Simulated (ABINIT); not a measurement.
# Converging GW for WO3 (Pm-3m) in ABINIT, part 2 of 2

Wanted: a converged G0W0 gap of WO3 (Pm-3m), or an estimate of the limit.

ABINIT 10.8.3; LDA and many-body steps on it, plane waves. Known limits of the many-body steps: not at the basis limit; no spin-orbit coupling; coarse k mesh.

So far. Step 3 (Screening, 4×4×4 mesh, 141 bands, screening to 125.2 eV): Local fields lower ε∞ by 4 %. On a Γ-centred mesh this coarse the value itself is usually too large, while a short band sum pulls it down. Step 4 (141 bands, 125.2 eV): The gap on the mesh goes from 0.54 eV to 1.43 eV, a correction of +0.89 eV.

## 6. 214 bands, 170.3 eV

This step: G0W0 on LDA, plane waves, norm-conserving pseudopotentials.

run.abi reads:

```
acell 3*1.0 Angstrom
rprim 
  3.806204750000 0.000000000000 0.000000000000
  0.000000000000 3.806204750000 0.000000000000
  0.000000000000 0.000000000000 3.806204750000
ntypat 2
znucl 74 8
natom 4
typat 1 2 2 2
xred 
  0.000000000000 0.000000000000 0.000000000000
  0.000000000000 0.000000000000 0.500000000000
  0.000000000000 0.500000000000 0.000000000000
  0.500000000000 0.000000000000 0.000000000000
pp_dirpath "pseudos"
pseudos "W.upf, O.upf"
ecut 36
ngkpt 4 4 4
nshiftk 1
shiftk 0 0 0
kptopt 1
chksymbreak 0
istwfk *1
occopt 1
irdwfk 1
optdriver 4
nband 214
gwcalctyp 0
ecutsigx 36
symsigma 1
nkptgw 4
kptgw 
  0.5000000000 0.5000000000 0.5000000000
  0.0000000000 0.0000000000 0.0000000000
  0.5000000000 0.0000000000 0.0000000000
  0.5000000000 0.5000000000 0.0000000000
bdgw 
  14 19
  14 19
  15 19
  14 18
ecuteps 6.26
irdscr 1
ppmodel 1
indata_prefix "in"
outdata_prefix "out"
tmpdata_prefix "tmp"
```

Run with:

```
OMP_NUM_THREADS=1 mpirun -n 4 abinit run.abi > log
```

What it wrote:

```text
.Version 10.8.3 of ABINIT. v10.8.2 released Aug 2026.

 Symmetries : space group Pm -3 m (#221); Bravais cP (primitive cubic)
[... echo of the input left out ...]
== DATASET  1 ==================================================================
-   mpi_nproc: 4, omp_nthreads: 1 (-1 if OMP is not activated)

--- !DatasetInfo
iteration_state: {dtset: 1, }
dimensions: {natom: 4, nkpt: 10, mband: 214, nsppol: 1, nspinor: 1, nspden: 1, mpw: 3887, }
cutoff_energies: {ecut:  36.0, pawecutdg:  -1.0, }
electrons: {nelect:   3.20000000E+01, charge:   0.00000000E+00, occopt:   1.00000000E+00, tsmear:   1.00000000E-02, }

 SIGMA: Calculation of the GW corrections

 Based on a program developped by R.W. Godby, V. Olevano, G. Onida, and L. Reining.
 Incorporated in ABINIT by V. Olevano, G.-M. Rignanese, and M. Torrent.
.Using double precision arithmetic ; gwpc =  8

[... cell and pseudopotentials left out ...]
--------------------------------------------------------------------------------

 ==== K-mesh for the wavefunctions ====
 Number of points in the irreducible wedge :    10
[... list of points left out ...]
 Together with 48 symmetry operations and time-reversal symmetry
 yields    64 points in the full Brillouin Zone.

 ==== Q-mesh for screening function ====
 Number of points in the irreducible wedge :    10
[... list of points left out ...]
 Together with 48 symmetry operations and time-reversal symmetry
 yields    64 points in the full Brillouin Zone.

 vcoul_init : cutoff-mode = AUXILIARY_FUNCTION
 q-points for optical limit:   1
     1)      0.000010    0.000020    0.000030
 setmesh: FFT mesh size selected  =    40x   40x   40
          total number of points  =        64000

 Number of electrons calculated from density =   32.0000; Expected =   32.0000
[...]
matrix elements of self-energy operator (all in [eV])

 Perturbative Calculation

--- !SelfEnergy_ee
iteration_state: {dtset: 1, }
kpoint     : [   0.500,    0.500,    0.500, ]
spin       : 1
KS_gap     :    5.462
QP_gap     :    6.519
Delta_QP_KS:    1.058
data: !SigmaeeData |
     Band     E0 <VxcDFT>   SigX SigC(E0)      Z dSigC/dE  Sig(E)    E-E0       E
       14   3.469 -20.303 -25.341   4.889   0.743  -0.346 -20.413  -0.111   3.358
       15   3.469 -20.303 -25.341   4.889   0.743  -0.346 -20.413  -0.111   3.358
       16   3.469 -20.303 -25.341   4.889   0.743  -0.346 -20.413  -0.111   3.358
[...]
--- !SelfEnergy_ee
iteration_state: {dtset: 1, }
kpoint     : [   0.000,    0.000,    0.000, ]
spin       : 1
KS_gap     :    1.602
QP_gap     :    2.540
Delta_QP_KS:    0.938
data: !SigmaeeData |
     Band     E0 <VxcDFT>   SigX SigC(E0)      Z dSigC/dE  Sig(E)    E-E0       E
[...]
--- !SelfEnergy_ee
iteration_state: {dtset: 1, }
kpoint     : [   0.500,    0.000,    0.000, ]
spin       : 1
KS_gap     :    1.677
QP_gap     :    2.617
Delta_QP_KS:    0.940
data: !SigmaeeData |
     Band     E0 <VxcDFT>   SigX SigC(E0)      Z dSigC/dE  Sig(E)    E-E0       E
[...]
--- !SelfEnergy_ee
iteration_state: {dtset: 1, }
kpoint     : [   0.500,    0.500,    0.000, ]
spin       : 1
KS_gap     :    4.095
QP_gap     :    5.107
Delta_QP_KS:    1.012
data: !SigmaeeData |
     Band     E0 <VxcDFT>   SigX SigC(E0)      Z dSigC/dE  Sig(E)    E-E0       E
[...]
17   7.552 -19.398 -13.708  -4.512   0.763  -0.310 -18.498   0.900   8.452
       18   7.552 -19.398 -13.708  -4.512   0.763  -0.310 -18.498   0.900   8.452

== END DATASET(S) ==============================================================
================================================================================

 -outvars: echo values of variables after computation  --------
           etotal      0.0000000000E+00
            nband         214
             nkpt          10
          spgroup         221
 [... the other variables as echoed above ...]

 Calculation completed.
```

The job ended after 57 s (4 MPI ranks of Arm Neoverse V1, shared host; peak memory 1.3 GiB; 3.8 min of CPU time).

Numbers from this step:

| Property | Result |
| --- | --- |
| G0W0 gap on the mesh | 1.392 eV |
| starting gap on the mesh | 0.5376 eV |
| k of the valence top | 0.5, 0.5, 0.5 |
| k of the conduction bottom | 0, 0, 0 |
| Z at the valence top | 0.743 |
| Z at the conduction bottom | 0.802 |
| least direct G0W0 gap on the computed points | 2.54 eV |

Against G0W0 in ABINIT (4×4×4 mesh, 141 bands, screening to 125.2 eV, Godby-Needs plasmon pole), the gap moves by −0.035 eV.

## 7. Screening, 4×4×4 mesh, 318 bands, screening to 225.3 eV

This step: RPA screening on LDA, plane waves, norm-conserving pseudopotentials.

run.abi, as its differences from that of step 6:

```diff
@@ -25,21 +25,8 @@
 irdwfk 1
-optdriver 4
-nband 214
-gwcalctyp 0
-ecutsigx 36
-symsigma 1
-nkptgw 4
-kptgw 
-  0.5000000000 0.5000000000 0.5000000000
-  0.0000000000 0.0000000000 0.0000000000
-  0.5000000000 0.0000000000 0.0000000000
-  0.5000000000 0.5000000000 0.0000000000
-bdgw 
-  14 19
-  14 19
-  15 19
-  14 18
-ecuteps 6.26
-irdscr 1
-ppmodel 1
+optdriver 3
+nband 318
+ecuteps 8.28
+inclvkb 2
+awtr 1
+symchi 1
 indata_prefix "in"
```

What it wrote:

```text
.Version 10.8.3 of ABINIT. v10.8.2 released Aug 2026.

 Symmetries : space group Pm -3 m (#221); Bravais cP (primitive cubic)
[... echo of the input left out ...]
== DATASET  1 ==================================================================
-   mpi_nproc: 4, omp_nthreads: 1 (-1 if OMP is not activated)

--- !DatasetInfo
iteration_state: {dtset: 1, }
dimensions: {natom: 4, nkpt: 10, mband: 318, nsppol: 1, nspinor: 1, nspden: 1, mpw: 3887, }
cutoff_energies: {ecut:  36.0, pawecutdg:  -1.0, }
[...]
--------------------------------------------------------------------------------
[... chi0 elements left out ...]
 For q-point:  0.000010 0.000020 0.000030
  dielectric constant =  16.5247
  dielectric constant without local fields =  17.2740

  Average fulfillment of the sum rule on Im[epsilon] for q-point    1 :     90.81  [%]
[... wings left out ...]
  q-point number  2        q = ( 0.250000, 0.000000, 0.000000) [r.l.u.]
--------------------------------------------------------------------------------
[... chi0 elements left out ...]
  Average fulfillment of the sum rule on Im[epsilon] for q-point    2 :     96.31  [%]

 [... 8 further q-points ...]
```

Wall time 6 min (4 MPI ranks); peak memory 2.2 GiB; 24 min of CPU time.

Numbers from this step:

```
ε∞ with local fields, on this mesh, along the program's q direction : 16.52
the same without local fields                                       : 17.27
plasma frequency                                                    : 28.29 eV
plane waves in the screening matrix                                 : 437
```

## 8. 318 bands, 225.3 eV

This step: G0W0 on LDA, plane waves, norm-conserving pseudopotentials.

run.abi, as its differences from that of step 7:

```diff
@@ -25,8 +25,21 @@
 irdwfk 1
-optdriver 3
+optdriver 4
 nband 318
+gwcalctyp 0
+ecutsigx 36
+symsigma 1
+nkptgw 4
+kptgw 
+  0.5000000000 0.5000000000 0.5000000000
+  0.0000000000 0.0000000000 0.0000000000
+  0.5000000000 0.0000000000 0.0000000000
+  0.5000000000 0.5000000000 0.0000000000
+bdgw 
+  14 19
+  14 19
+  15 19
+  14 18
 ecuteps 8.28
-inclvkb 2
-awtr 1
-symchi 1
+irdscr 1
+ppmodel 1
 indata_prefix "in"
```

What it wrote:

```text
.Version 10.8.3 of ABINIT. v10.8.2 released Aug 2026.

 Symmetries : space group Pm -3 m (#221); Bravais cP (primitive cubic)
[... echo of the input left out ...]
== DATASET  1 ==================================================================
-   mpi_nproc: 4, omp_nthreads: 1 (-1 if OMP is not activated)

--- !DatasetInfo
iteration_state: {dtset: 1, }
dimensions: {natom: 4, nkpt: 10, mband: 318, nsppol: 1, nspinor: 1, nspden: 1, mpw: 3887, }
cutoff_energies: {ecut:  36.0, pawecutdg:  -1.0, }
[...]
Band     E0 <VxcDFT>   SigX SigC(E0)      Z dSigC/dE  Sig(E)    E-E0       E
[...]
17   7.552 -19.398 -13.708  -4.684   0.765  -0.308 -18.629   0.770   8.322
       18   7.552 -19.398 -13.708  -4.684   0.765  -0.308 -18.629   0.770   8.322

== END DATASET(S) ==============================================================
================================================================================

 -outvars: echo values of variables after computation  --------
           etotal      0.0000000000E+00
            nband         318
             nkpt          10
          spgroup         221
 [... the other variables as echoed above ...]

 Calculation completed.
```

Wall time 3.7 min (4 MPI ranks); peak memory 2.4 GiB.

This step gave:

```
G0W0 gap on the mesh                         : 1.392 eV
starting gap on the mesh                     : 0.5376 eV
k of the valence top                         : 0.5, 0.5, 0.5
k of the conduction bottom                   : 0, 0, 0
least direct G0W0 gap on the computed points : 2.544 eV
```

Against G0W0 in ABINIT (4×4×4 mesh, 214 bands, screening to 170.3 eV, Godby-Needs plasmon pole), the gap moves by +0.000 eV.

## 9. Screening, 4×4×4 mesh, 481 bands, screening to 300.4 eV

This step: RPA screening on LDA, plane waves, norm-conserving pseudopotentials.

run.abi, as its differences from that of step 8:

```diff
@@ -25,21 +25,8 @@
 irdwfk 1
-optdriver 4
-nband 318
-gwcalctyp 0
-ecutsigx 36
-symsigma 1
-nkptgw 4
-kptgw 
-  0.5000000000 0.5000000000 0.5000000000
-  0.0000000000 0.0000000000 0.0000000000
-  0.5000000000 0.0000000000 0.0000000000
-  0.5000000000 0.5000000000 0.0000000000
-bdgw 
-  14 19
-  14 19
-  15 19
-  14 18
-ecuteps 8.28
-irdscr 1
-ppmodel 1
+optdriver 3
+nband 481
+ecuteps 11.04
+inclvkb 2
+awtr 1
+symchi 1
 indata_prefix "in"
```

What it wrote:

```text
.Version 10.8.3 of ABINIT. v10.8.2 released Aug 2026.

 Symmetries : space group Pm -3 m (#221); Bravais cP (primitive cubic)
[... echo of the input left out ...]
== DATASET  1 ==================================================================
-   mpi_nproc: 4, omp_nthreads: 1 (-1 if OMP is not activated)

--- !DatasetInfo
iteration_state: {dtset: 1, }
dimensions: {natom: 4, nkpt: 10, mband: 481, nsppol: 1, nspinor: 1, nspden: 1, mpw: 3887, }
cutoff_energies: {ecut:  36.0, pawecutdg:  -1.0, }
[...]
--------------------------------------------------------------------------------
[... chi0 elements left out ...]
 For q-point:  0.000010 0.000020 0.000030
  dielectric constant =  16.5201
  dielectric constant without local fields =  17.2744

  Average fulfillment of the sum rule on Im[epsilon] for q-point    1 :     95.44  [%]
[... wings left out ...]
  q-point number  2        q = ( 0.250000, 0.000000, 0.000000) [r.l.u.]
--------------------------------------------------------------------------------
[... chi0 elements left out ...]
  Average fulfillment of the sum rule on Im[epsilon] for q-point    2 :     99.11  [%]

 [... 8 further q-points ...]
```

Wall time 15 min (4 MPI ranks); peak memory 3.1 GiB.

This step gave:

| Quantity | Value |
| --- | --- |
| ε∞ with local fields, on this mesh, along the program's q direction | 16.52 |
| the same without local fields | 17.27 |
| plasma frequency | 28.29 eV |
| plane waves in the screening matrix | 619 |

## 10. 481 bands, 300.4 eV

This step: G0W0 on LDA, plane waves, norm-conserving pseudopotentials.

run.abi, as its differences from that of step 9:

```diff
@@ -25,8 +25,21 @@
 irdwfk 1
-optdriver 3
+optdriver 4
 nband 481
+gwcalctyp 0
+ecutsigx 36
+symsigma 1
+nkptgw 4
+kptgw 
+  0.5000000000 0.5000000000 0.5000000000
+  0.0000000000 0.0000000000 0.0000000000
+  0.5000000000 0.0000000000 0.0000000000
+  0.5000000000 0.5000000000 0.0000000000
+bdgw 
+  14 19
+  14 19
+  15 19
+  14 18
 ecuteps 11.04
-inclvkb 2
-awtr 1
-symchi 1
+irdscr 1
+ppmodel 1
 indata_prefix "in"
```

What it wrote:

```text
.Version 10.8.3 of ABINIT. v10.8.2 released Aug 2026.

 Symmetries : space group Pm -3 m (#221); Bravais cP (primitive cubic)
[... echo of the input left out ...]
== DATASET  1 ==================================================================
-   mpi_nproc: 4, omp_nthreads: 1 (-1 if OMP is not activated)

--- !DatasetInfo
iteration_state: {dtset: 1, }
dimensions: {natom: 4, nkpt: 10, mband: 481, nsppol: 1, nspinor: 1, nspden: 1, mpw: 3887, }
cutoff_energies: {ecut:  36.0, pawecutdg:  -1.0, }
[...]
Band     E0 <VxcDFT>   SigX SigC(E0)      Z dSigC/dE  Sig(E)    E-E0       E
[...]
17   7.552 -19.398 -13.708  -4.814   0.763  -0.311 -18.729   0.669   8.221
       18   7.552 -19.398 -13.708  -4.814   0.763  -0.311 -18.729   0.669   8.221

== END DATASET(S) ==============================================================
================================================================================

 -outvars: echo values of variables after computation  --------
           etotal      0.0000000000E+00
            nband         481
             nkpt          10
          spgroup         221
 [... the other variables as echoed above ...]

 Calculation completed.
```

The job ended after 11 min (4 MPI ranks; peak memory 3.6 GiB; 43 min of CPU time).

Numbers from this step:

- G0W0 gap on the mesh: 1.408 eV
- starting gap on the mesh: 0.5376 eV
- k of the valence top: 0.5, 0.5, 0.5
- k of the conduction bottom: 0, 0, 0
- least direct G0W0 gap on the computed points: 2.561 eV

Against G0W0 in ABINIT (4×4×4 mesh, 318 bands, screening to 225.3 eV, Godby-Needs plasmon pole), the gap moves by +0.016 eV.

## 11. Screening, 4×4×4 mesh, 706 bands, screening to 390.5 eV

This step: RPA screening on LDA, plane waves, norm-conserving pseudopotentials.

run.abi, as its differences from that of step 10:

```diff
@@ -25,21 +25,8 @@
 irdwfk 1
-optdriver 4
-nband 481
-gwcalctyp 0
-ecutsigx 36
-symsigma 1
-nkptgw 4
-kptgw 
-  0.5000000000 0.5000000000 0.5000000000
-  0.0000000000 0.0000000000 0.0000000000
-  0.5000000000 0.0000000000 0.0000000000
-  0.5000000000 0.5000000000 0.0000000000
-bdgw 
-  14 19
-  14 19
-  15 19
-  14 18
-ecuteps 11.04
-irdscr 1
-ppmodel 1
+optdriver 3
+nband 706
+ecuteps 14.35
+inclvkb 2
+awtr 1
+symchi 1
 indata_prefix "in"
```

What it wrote:

```text
.Version 10.8.3 of ABINIT. v10.8.2 released Aug 2026.

 Symmetries : space group Pm -3 m (#221); Bravais cP (primitive cubic)
[... echo of the input left out ...]
== DATASET  1 ==================================================================
-   mpi_nproc: 4, omp_nthreads: 1 (-1 if OMP is not activated)

--- !DatasetInfo
iteration_state: {dtset: 1, }
dimensions: {natom: 4, nkpt: 10, mband: 706, nsppol: 1, nspinor: 1, nspden: 1, mpw: 3887, }
cutoff_energies: {ecut:  36.0, pawecutdg:  -1.0, }
[...]
--------------------------------------------------------------------------------
[... chi0 elements left out ...]
 For q-point:  0.000010 0.000020 0.000030
  dielectric constant =  16.5171
  dielectric constant without local fields =  17.2745

  Average fulfillment of the sum rule on Im[epsilon] for q-point    1 :     98.33  [%]
[... wings left out ...]
  q-point number  2        q = ( 0.250000, 0.000000, 0.000000) [r.l.u.]
--------------------------------------------------------------------------------
[... chi0 elements left out ...]
  Average fulfillment of the sum rule on Im[epsilon] for q-point    2 :    100.88  [%]

 [... 8 further q-points ...]
```

Wall time 39 min (4 MPI ranks); peak memory 5.1 GiB; 2.6 h of CPU time.

Numbers from this step:

```yaml
eps_infinity_with_local_fields_on_this_mesh_along_the_program_s_q_direction: 16.52
the_same_without_local_fields: 17.27
plasma_frequency: 28.29 eV
plane_waves_in_the_screening_matrix: 949
```

## 12. 706 bands, 390.5 eV

This step: G0W0 on LDA, plane waves, norm-conserving pseudopotentials.

run.abi, as its differences from that of step 11:

```diff
@@ -25,8 +25,21 @@
 irdwfk 1
-optdriver 3
+optdriver 4
 nband 706
+gwcalctyp 0
+ecutsigx 36
+symsigma 1
+nkptgw 4
+kptgw 
+  0.5000000000 0.5000000000 0.5000000000
+  0.0000000000 0.0000000000 0.0000000000
+  0.5000000000 0.0000000000 0.0000000000
+  0.5000000000 0.5000000000 0.0000000000
+bdgw 
+  14 19
+  14 19
+  15 19
+  14 18
 ecuteps 14.35
-inclvkb 2
-awtr 1
-symchi 1
+irdscr 1
+ppmodel 1
 indata_prefix "in"
```

What it wrote:

```text
.Version 10.8.3 of ABINIT. v10.8.2 released Aug 2026.

 Symmetries : space group Pm -3 m (#221); Bravais cP (primitive cubic)
[... echo of the input left out ...]
== DATASET  1 ==================================================================
-   mpi_nproc: 4, omp_nthreads: 1 (-1 if OMP is not activated)

--- !DatasetInfo
iteration_state: {dtset: 1, }
dimensions: {natom: 4, nkpt: 10, mband: 706, nsppol: 1, nspinor: 1, nspden: 1, mpw: 3887, }
cutoff_energies: {ecut:  36.0, pawecutdg:  -1.0, }
[...]
Band     E0 <VxcDFT>   SigX SigC(E0)      Z dSigC/dE  Sig(E)    E-E0       E
[...]
17   7.552 -19.398 -13.708  -4.907   0.763  -0.311 -18.801   0.597   8.149
       18   7.552 -19.398 -13.708  -4.907   0.763  -0.311 -18.801   0.597   8.149

== END DATASET(S) ==============================================================
================================================================================

 -outvars: echo values of variables after computation  --------
           etotal      0.0000000000E+00
            nband         706
             nkpt          10
          spgroup         221
 [... the other variables as echoed above ...]

 Calculation completed.
```

It took 36 min on 4 MPI ranks; peak memory 6.6 GiB; 2.4 h of CPU time.

Numbers from this step:

```yaml
g0w0_gap_on_the_mesh: 1.422 eV
starting_gap_on_the_mesh: 0.5376 eV
k_of_the_valence_top: 0.5, 0.5, 0.5
k_of_the_conduction_bottom: 0, 0, 0
least_direct_g0w0_gap_on_the_computed_points: 2.579 eV
```

Against G0W0 in ABINIT (4×4×4 mesh, 481 bands, screening to 300.4 eV, Godby-Needs plasmon pole), the gap moves by +0.014 eV.

## 13. The runs together

Times are wall times on 4 MPI ranks of Arm Neoverse V1, shared host, good to a factor of about two. A run's time includes the screening step that it read.

| run | mesh | bands | screening cutoff (eV) | DFT gap (eV) | gap on the mesh (eV) | direct (eV) | ε∞ used | time |
| --- | --- | --- | --- | --- | --- | --- | --- | --- |
| 141 bands, 125.2 eV | 4×4×4 | 141 | 125.2 | 0.538 | 1.427 | 2.570 | 16.55 | 91 s |
| 214 bands, 170.3 eV | 4×4×4 | 214 | 170.3 | 0.538 | 1.392 | 2.540 | 16.54 | 3.1 min |
| 318 bands, 225.3 eV | 4×4×4 | 318 | 225.3 | 0.538 | 1.392 | 2.544 | 16.52 | 9.6 min |
| 481 bands, 300.4 eV | 4×4×4 | 481 | 300.4 | 0.538 | 1.408 | 2.561 | 16.52 | 26 min |
| 706 bands, 390.5 eV | 4×4×4 | 706 | 390.5 | 0.538 | 1.422 | 2.579 | 16.52 | 75 min |

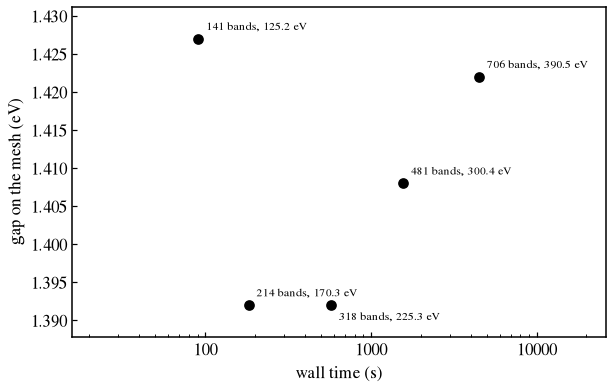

Result against wall time.

## 14. Results

* 141 bands, 125.2 eV: 1.427 eV
* 214 bands, 170.3 eV: 1.392 eV
* 318 bands, 225.3 eV: 1.392 eV
* 481 bands, 300.4 eV: 1.408 eV
* 706 bands, 390.5 eV: 1.422 eV
* known limits: not at the basis limit; no spin-orbit coupling; coarse k mesh

From the first rung to the last the gap moves by −0.01 eV for 50 times the time. The 4×4×4 mesh is coarse for this cell, which bears on the long-range parts of exchange and screening. The many-body steps are scalar-relativistic: spin-orbit coupling is not in them.

[Paths, hosts, dates, memory and timing lines, banners, echoed tables and standing remarks are left out of the program output.]

[Logs are printed without paths, hosts, clocks, repeated set-up lines and the standing remarks that a program may print on its own settings, such as how far it seeks lower states.]

[Runs of the session that timed out or met a known fault of the program may be left out.]

[Hosts, paths, dates, database ids (printed as entryN), source tags and the programs' standing remarks are cut or masked in the printed files.]

[G0W0 gaps are taken among the corrected bands and points alone; a level outside them can change the order at an edge.]

[Where the unnamed code stands beside ABINIT at settings called matched, ABINIT's density can come from a denser mesh and the files from another edition; pairs whose starting gaps differed by over 0.03 eV were left out, so agreement reads better than it is.]
